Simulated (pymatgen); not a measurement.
# EuRh₂P₂: X-ray and neutron lines compared

EuRh₂P₂, tetragonal, space group I4/mmm (No. 139), a = 4.022 Å and c = 9.912 Å (computed by DFT). Both patterns were computed from this one structure by kinematic theory, for Cu Kα radiation (1.5418 Å) and neutrons of 2.41 Å (nuclear scattering alone). The axis d doesn’t depend on the wavelength, so lines of the same planes stand at the same place.

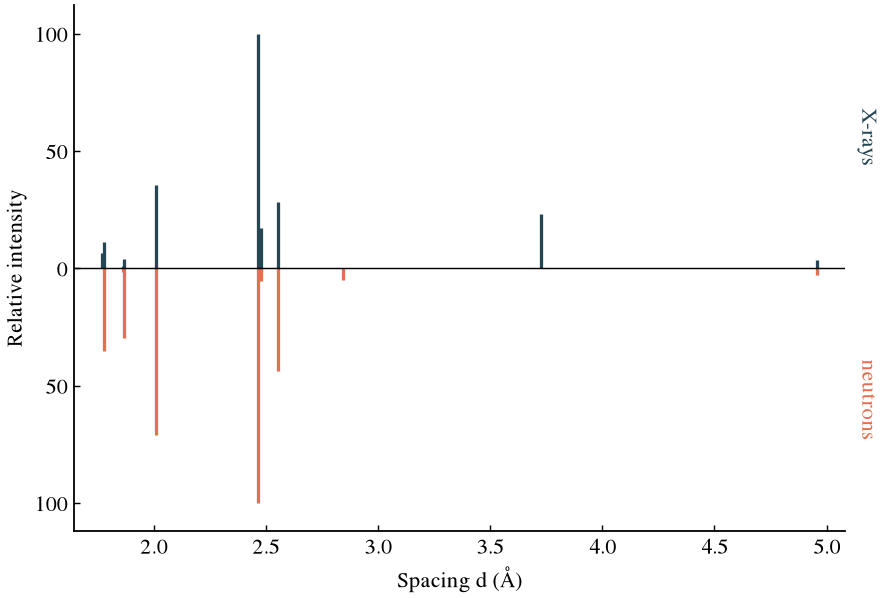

(112), at d = 2.467 Å, is the strongest line with both in the range shown. (200) goes from 35 % with X-rays to 71 % with neutrons. X-rays scatter from electrons, so Eu with 63 of them outweighs P with 15, and the atoms' scattering falls off towards small d. Neutrons scatter from nuclei, without such a fall-off, and with scattering lengths that have nothing to do with the number of electrons: 7.2 fm for Eu, 5.9 fm for Rh and 5.1 fm for P. The X-ray pattern was computed with the atoms at rest, the neutron pattern with B factors of 1.0 to 1.7 Å². Both patterns are scaled to their strongest line in the range shown; lines under about 0.5 % are missing. Whether EuRh₂P₂ takes this structure at room conditions isn't tested here.

Run times and hardware (pymatgen, EuP2Rh2), all on 1 thread of Arm Neoverse V2, shared host:

| run | wall time |
| --- | --- |
| X-ray powder pattern | 1.4 s |
| neutron powder pattern | 1.3 s |
